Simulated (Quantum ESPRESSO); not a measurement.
# Atoms in CaSi₂

CaSi₂ (space group R3̄m, No. 166); a = 3.810 Å and c = 15.651 Å. The picture shows the structure after relaxing cell and atoms with PBEsol in Quantum ESPRESSO.

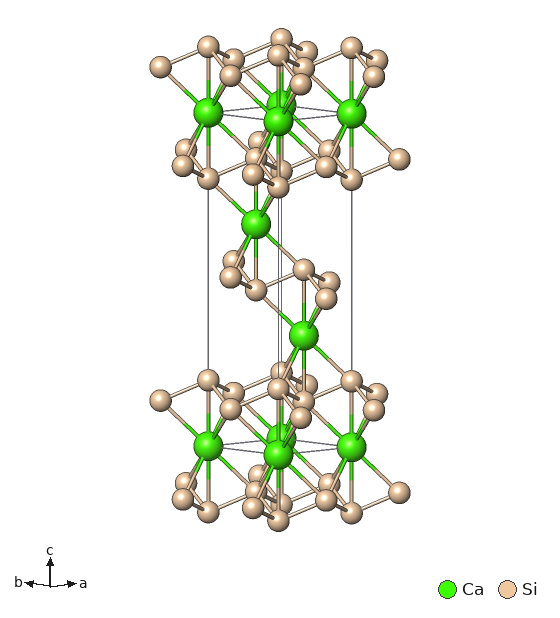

The frame is the conventional cell. Atoms beyond the cell are drawn where they complete the neighbours of those inside.

**How many Si atoms surround each Ca, and how far away?** Eight Si, 3.06–3.09 Å away.

**And seen from Si: to which atoms is it bound?** To four Ca and three Si.

Cost of the run (Quantum ESPRESSO's pw.x, cell relaxation, PBEsol, CaSi2, 3 atoms, k-mesh 9×9×9, cutoff 612.3 eV): 72 s of wall time on 8 MPI ranks of Arm Neoverse V2, shared host.

[This study's Quantum ESPRESSO runs used version 7.5.]
